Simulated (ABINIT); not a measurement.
# Atomic motion in the optical modes of Hg₂Br₂

Kuzminite (Hg₂Br₂) in the tetragonal space group I4/mmm, a = 4.457 Å and c = 11.102 Å. The arrows show how the atoms move in three of the vibrations at the zone centre; half a period later all arrows turn round. Modes computed with LDA in ABINIT (a plane-wave cutoff of 490 eV and 8 × 8 × 8 k-points), at the computed lattice constants.

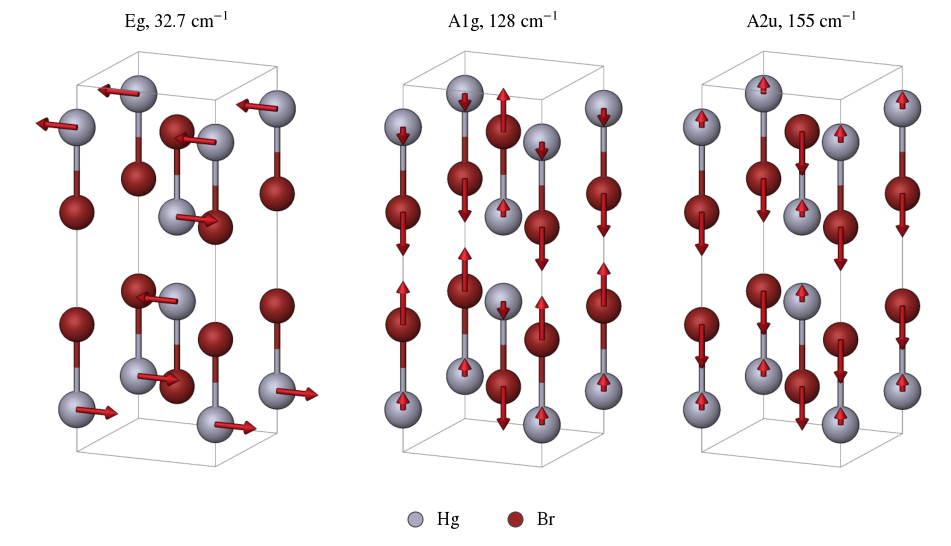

- The Eg mode at 32.7 cm⁻¹ is twofold, so the motion can also point elsewhere; in it Hg has 100 % of the kinetic energy.
- The A1g mode at 128 cm⁻¹: Br has 70 % of the kinetic energy.
- The A2u mode at 155 cm⁻¹: Br has 72 % of the kinetic energy.

Measured cost of this study's runs, whether or not they are used above (ABINIT, LDA, HgBr, 4 atoms, k-mesh 8×8×8, cutoff 18 Ha), on shared hosts:

| run | hardware | wall time |
| --- | --- | --- |
| single point | 16 MPI ranks of Arm Neoverse V2 | 42 s |
| zone-centre linear response | 16 MPI ranks of Arm Neoverse V2 | 7.6 min |
| zone-centre analysis | 1 thread of Arm Neoverse V2 | 0.5 s |

Each time is that of one step. Some steps read the files of earlier runs, which need not all be listed here.
